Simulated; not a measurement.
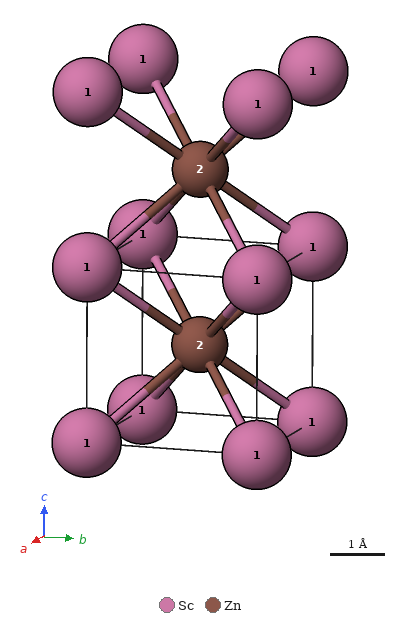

Fig. 1: The structure (ball-and-stick view of the cell of the calculation, repeated 1 × 1 × 2, seen slightly off an axis; atoms are numbered from 1 in the order of the input). Near neighbours in the crystal (not all of them lie inside the picture): Sc has 8 Zn at 2.87 to 2.91 Å; Zn has 8 Sc at 2.87 to 2.91 Å.

Field-gradient calculation, with input and output: ScZn

System: ScZn (R-3m, 2 atoms in the cell).
Method: DFT, PBEsol, PAW with the program's default frozen-core files, scalar-relativistic, no spin polarisation.

The structure derives from an entry of the Crystallography Open Database. It belongs to a series of runs on one base structure; here: equal xy, yz and zx shear strains of -1 %, PAW files. Figures and captions count atoms from 1; the log counts them from 0 in places.

### Input file
```yaml
crystal:
  lattice:
    - [3.35, -0.01675, -0.01675]
    - [-0.01675, 3.35, -0.01675]
    - [-0.01675, -0.01675, 3.35]
  atoms:
    - { symbol: Sc, position: [0.0, 0.0, 0.0] }
    - { symbol: Zn, position: [0.5, 0.5, 0.5] }
kpoints:
  mp_grid: { grid: [10, 10, 10] }
scf:
  occupations: { method: fermi_dirac, width: 0.03 }
hamiltonian:
  xc: pbesol
  pseudopotentials: { kind: paw }
output:
  forces: true
  stress: true
  eigenvalues: true
  efg: { contact_densities: true }
  write_density: true
  write_potential: true
  elf: true
  volumetric_format: npy
```

Hardware: 1 thread of Arm Neoverse V1, 24 GiB of memory available, shared host.

Launched with:
```bash
dft run input.yaml --threads 1 --pin off --max-ram 3072MiB --backend cpu --events-out ev --progress --plain --runs-dir out
```

### Output
```
Engine: dft, aarch64-unknown-linux-gnu
Pseudopotentials: kind: paw
Pseudopotential: Sc, paw, valence charge 11, recommended cutoff 420 eV (normal), Sc.paw
Pseudopotential: Zn, paw, valence charge 12, recommended cutoff 420 eV (normal), Zn.paw
Functional definition: PBEsol
  exchange = pbesol_x
  correlation = pbesol_c
Crystal: 2 atoms, lattice volume = 37.593 Å³
Basis set: ecut = 420 eV, 739 PW (Γ), exchange–correlation on 48×48×48 points (8 copies of the dense FFT grid, shifted against one another)
Bands: 16, of which v1, the nominal top of the filled ones, is band 12 counted from 1 (11 counted from 0)
Symmetry: 12 space group operations
Space group: R-3m (ITA 166), of the structure as read, at distance tolerance 3.3e-5 Å
k-points: 116 of 1000
Non-local potential: Sc, projectors of the file, l = 0: 3, l = 1: 2, l = 2: 3, l = 3: 1
Non-local potential: Zn, projectors of the file, l = 0: 2, l = 1: 2, l = 2: 3, l = 3: 1
PAW form: soft (Blöchl's): semilocal exchange-correlation on the pseudo side does not see the compensation charge
PAW frozen core: Sc, regenerated for the run's functional, and the local potential with it (the file was generated under x = pbe(κ = 0.804, μ = 0.2195149727645171), c = pbe(β = 0.06672455060314922))
PAW frozen core: Zn, regenerated for the run's functional, and the local potential with it (the file was generated under x = pbe(κ = 0.804, μ = 0.2195149727645171), c = pbe(β = 0.06672455060314922))
PAW one-centre angular grid: Sc, 590 points (default); XC on 64 Gauss nodes
PAW one-centre angular grid: Zn, 590 points (default); XC on 64 Gauss nodes
Initial density: superposition of atomic densities (neutral atoms: chi_scale 0, normalization atom), corrected by the library's trained network
Initial wavefunctions: pseudopotential atomic-orbital guess
Functional: x = pbesol(κ = 0.804, μ = 0.12345679012345678), c = pbesol(β = 0.046)
SCF iter   1: F=—  HF=-5393.034347 eV  |F-HF|=—  |Δ(HF+E_count)|=         —  Δρ=5.65e-3  dr2=1.46e-2  ethr=1.77e-3  ⟨swp⟩=5.5  Hψ=8712  notcnv=0
preconditioner: auto → none  [metal: Δε(μ)=0.027 eV  Ē_g=7.685 eV  σ=0.030 eV  W_gap=0.22  n_scr=6 (ndim 8)  ℏωp=23.5 eV  f_vac=0.000  D(μ)=1.67/eV (n_scr^D=18)  sad-step TF]
SCF iter   2: F=—  HF=-5393.029811 eV  |F-HF|=—  |Δ(HF+E_count)|=   4.54e-3  Δρ=2.16e-3  dr2=2.18e-3  ethr=6.33e-5  ⟨swp⟩=2.2  Hψ=3565  notcnv=0
SCF iter   3: F=—  HF=-5393.029338 eV  |F-HF|=—  |Δ(HF+E_count)|=   4.73e-4  Δρ=1.10e-3  dr2=4.01e-4  ethr=9.47e-6  ⟨swp⟩=2.0  Hψ=3440  notcnv=0
SCF iter   4: F=—  HF=-5393.029257 eV  |F-HF|=—  |Δ(HF+E_count)|=   8.04e-5  Δρ=6.23e-4  dr2=8.79e-5  ethr=1.74e-6  ⟨swp⟩=2.0  Hψ=2920  notcnv=0
SCF iter   5: F=—  HF=-5393.029194 eV  |F-HF|=—  |Δ(HF+E_count)|=   6.34e-5  Δρ=2.80e-4  dr2=1.98e-5  ethr=3.82e-7  ⟨swp⟩=2.0  Hψ=2436  notcnv=0
SCF iter   6: F=—  HF=-5393.029189 eV  |F-HF|=—  |Δ(HF+E_count)|=   5.13e-6  Δρ=6.70e-5  dr2=9.51e-7  ethr=8.63e-8  ⟨swp⟩=2.0  Hψ=2623  notcnv=0
SCF iter   7: F=-5393.029189 eV  HF=-5393.029189 eV  |F-HF|=1.26e-8  |Δ(HF+E_count)|=   2.43e-7  Δρ=8.25e-6  dr2=1.18e-8  ethr=4.35e-10  ⟨swp⟩=5.6  Hψ=10671  notcnv=0
SCF 1 converged in 7 iterations: F = -5393.029189 eV  dr2 = 1.18e-8
  greatest PAW one-centre occupation: 0.998 electrons in one spin orbital (limit 2), on the Sc atom at site 0 (counted from 0), in its partial waves of l = 0
```

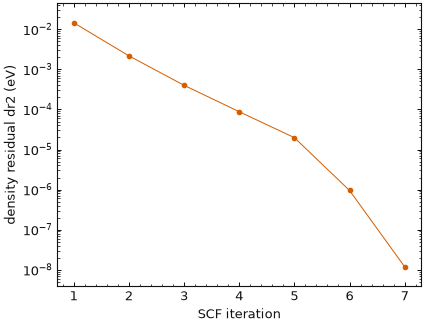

Fig. 2: Convergence of the self-consistent field: density residual dr2 against the SCF iteration. The residual falls at every step.

```
SCF converged after 7 iterations
Free energy (F): -5393.029189 eV
Harris-Foulkes:  -5393.029189 eV  (|F-HF|=1.26e-8)
Internal energy: -5393.023170 eV  (E = F + TS)
E sigma→0 (E₀):  -5393.026179 eV
Entropy (-TS):   -0.006019 eV (-3.009 meV/atom)
Fermi energy:    10.399348 eV
--- Per-component energies (eV) ---
  E_band       = -110.641395
  E_kinetic    = 391.940002
  E_local      = -2389.911321  (includes V_loc(G=0)·N_el)
  E_nonlocal   = 692.503980
  E_hartree    = 939.888278
  E_xc         = -240.347988
  E_vxc        = -182.684347  (∫ρ·V_xc dr)
  E_paw        = -2717.075753  (= ΣΔE_a)
  E_vpaw       = -502.261428  (= ΣTr[D̂ρ^β])
  E_aug_tail   = -0.000334  (compensation charges beyond the density's cutoff)
  E_ewald      = -2070.946414
  E_core_change = 0.926380  (= ΣΔE_core)
  E_smearing   = -0.006019  (= −TS)
  E_closure    = -0.000000  (closes the sum)
  Σ components = -5393.029189   (vs F -5393.029189, Δ=0.00e0)
--- Forces (eV/Å), atoms counted from 1 ---
  atom   1  Sc     0.00000000     0.00000000     0.00000000
  atom   2  Zn    -0.00000000    -0.00000000     0.00000000
  max |Σ_I F_I| component: 1.18e-29 eV/Å
--- Stress (GPa, compression-positive) ---
       -3.288181       0.699643       0.699643
        0.699643      -3.288181       0.699643
        0.699643       0.699643      -3.288181
  P = ⅓ Tr σ = -3.2882 GPa (-32.882 kbar)
--- PAW observables at the nuclei: V_zz in 10²¹ V/m², potentials from the cell's mean, atoms counted from 1 ---
  atom   1  Sc V_zz =    -0.184892   η = 0.0000   by run symmetry: allowed
            electrostatic potential = -2370.143831 V   contact ρ = 48428.388900 e/Å³
  atom   2  Zn V_zz =    +0.038320   η = 0.0000   by run symmetry: allowed
            electrostatic potential = -3944.781007 V   contact ρ = 166290.230476 e/Å³
--- Band table (eV; the first three rows and the last of 116) ---
  k-point 0: bands = ["-39.0820", "-17.7171", "-17.7158", "-17.7158", "2.7787", "3.2939", "3.2939", "3.5742", "3.5932", "3.5932", "10.4781", "10.4781", "13.2847", "13.3006", "13.3006", "15.7410"]
  k-point 1: bands = ["-39.0805", "-17.7337", "-17.7152", "-17.7144", "2.9258", "3.3023", "3.3190", "3.5704", "3.5864", "3.5934", "10.4171", "10.5017", "13.0015", "13.0245", "13.2978", "15.1199"]
  k-point 2: bands = ["-39.0767", "-17.7793", "-17.7114", "-17.7105", "3.2700", "3.3244", "3.4762", "3.5569", "3.5689", "3.5982", "10.0437", "10.5659", "12.4651", "12.5048", "13.3032", "14.1974"]
  k-point 115: bands = ["-39.0373", "-17.8506", "-17.8506", "-17.8465", "3.3802", "3.3845", "3.3845", "3.7668", "3.7668", "8.7053", "8.7053", "8.7594", "11.1338", "14.0742", "14.0742", "15.2817"]
```

### File rho_z.tsv
```
# z_ang	rho[e/angstrom^3]
# format = dft-planar-average/11
# lattice	3.350000000	-0.016750000	-0.016750000
# lattice	-0.016750000	3.350000000	-0.016750000
# lattice	-0.016750000	-0.016750000	3.350000000
# sites	2
# site	21	0.000000000	0.000000000	0.000000000
# site	30	1.658250000	1.658250000	1.658250000
0.000000	8.741506e-1
0.139587	8.363957e-1
0.279174	7.257195e-1
0.418760	5.640770e-1
0.558347	4.010073e-1
0.697934	2.860617e-1
0.837521	2.379412e-1
0.977108	2.481364e-1
1.116695	3.139677e-1
1.256281	4.789971e-1
1.395868	8.150483e-1
1.535455	1.257272e0
1.675042	1.480362e0
1.814629	1.257272e0
1.954216	8.150483e-1
2.093802	4.789971e-1
2.233389	3.139677e-1
2.372976	2.481364e-1
2.512563	2.379412e-1
2.652150	2.860617e-1
2.791736	4.010073e-1
2.931323	5.640770e-1
3.070910	7.257195e-1
3.210497	8.363957e-1
```

### File v_z.tsv
```
# z_ang	v_es[eV]	v_tot[eV]
# format = dft-planar-average/11
# xc	pbesol
# density_cutoff_ev	1680
# datasets	Sc=:simpson_from_first_knot:soft:shift=-672976	Zn=:simpson_from_first_knot:soft:shift=-765113
# lattice	3.350000000	-0.016750000	-0.016750000
# lattice	-0.016750000	3.350000000	-0.016750000
# lattice	-0.016750000	-0.016750000	3.350000000
# sites	2
# site	21	0.000000000	0.000000000	0.000000000
# site	30	1.658250000	1.658250000	1.658250000
0.000000	-3.059531e-1	-1.150214e1
0.139587	1.598438e-1	-1.097122e1
0.279174	1.435814e0	-9.505909e0
0.418760	3.189309e0	-7.454995e0
0.558347	5.007472e0	-5.271995e0
0.697934	6.453268e0	-3.482477e0
0.837521	7.049655e0	-2.677149e0
0.977108	6.861505e0	-2.944883e0
1.116695	6.227168e0	-4.023802e0
1.256281	5.378175e0	-5.483757e0
1.395868	4.570386e0	-6.809880e0
1.535455	3.999631e0	-7.712742e0
1.675042	3.798132e0	-8.030829e0
1.814629	3.999631e0	-7.712742e0
1.954216	4.570386e0	-6.809880e0
2.093802	5.378175e0	-5.483757e0
2.233389	6.227168e0	-4.023802e0
2.372976	6.861505e0	-2.944883e0
2.512563	7.049655e0	-2.677149e0
2.652150	6.453268e0	-3.482477e0
2.791736	5.007472e0	-5.271995e0
2.931323	3.189309e0	-7.454995e0
3.070910	1.435814e0	-9.505909e0
3.210497	1.598438e-1	-1.097122e1
```

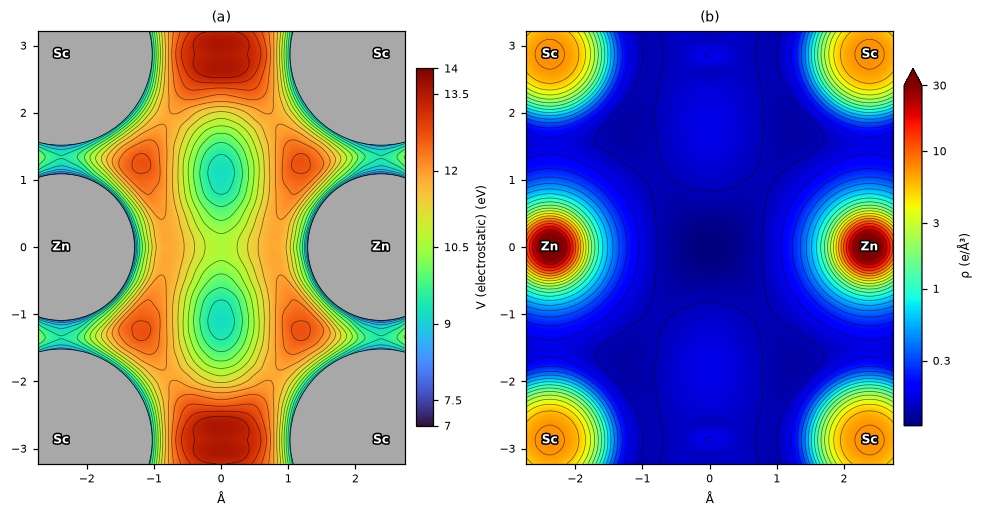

Fig. 3: (a) electrostatic potential energy of an electron; (b) valence pseudo-density on the (010) plane of the conventional cell. Grey discs, where drawn, cover atomic cores. Atoms in the plane: Sc and Zn. Sc–Zn (2.87 Å): the density is about 0.17 e/Å³ at the midpoint. Away from the nuclei the density in this plane falls to 0.1 e/Å³ at its lowest. Outside the cores the potential energy rises away from the atoms and is highest about 1.6 Å from the nearest atoms; outside the discs it spans about 6 eV, and its zero is arbitrary. Core electrons are frozen (PAW), so the fields are smoothed inside the atomic spheres.

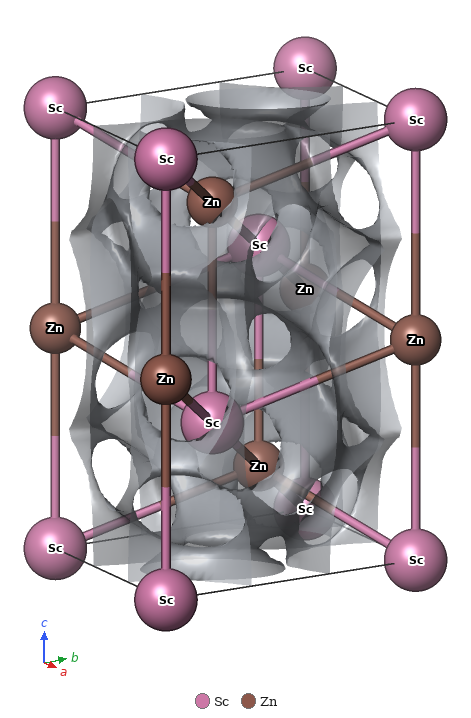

Fig. 4: Isosurface of the electron localisation function at 0.4 (grey), seen slightly off an axis. Core shells and regions of very low density are left out. Sticks mark near contacts. The outline is the cell set on symmetry axes. Values along the shortest contacts: Sc–Zn (2.87 Å): the ELF is about 0.25 at the midpoint (no shared electron pair).

### Key numbers

| quantity | value |
| --- | --- |
| outcome | converged |
| space group (tolerance 0.01 Å) | R-3m (166) |
| electrons treated | 23 |
| free energy | −5393.0292 eV |
| Fermi energy | 10.399 eV |
| pressure | −3.29 GPa |
| field gradient V_zz (10²¹ V/m²) | Sc −0.18, Zn 0.0383 |
| largest force (length of the vector) | under 0.001 eV/Å |
| wall time | 7.2 s |
| peak memory | 0.41 GiB |
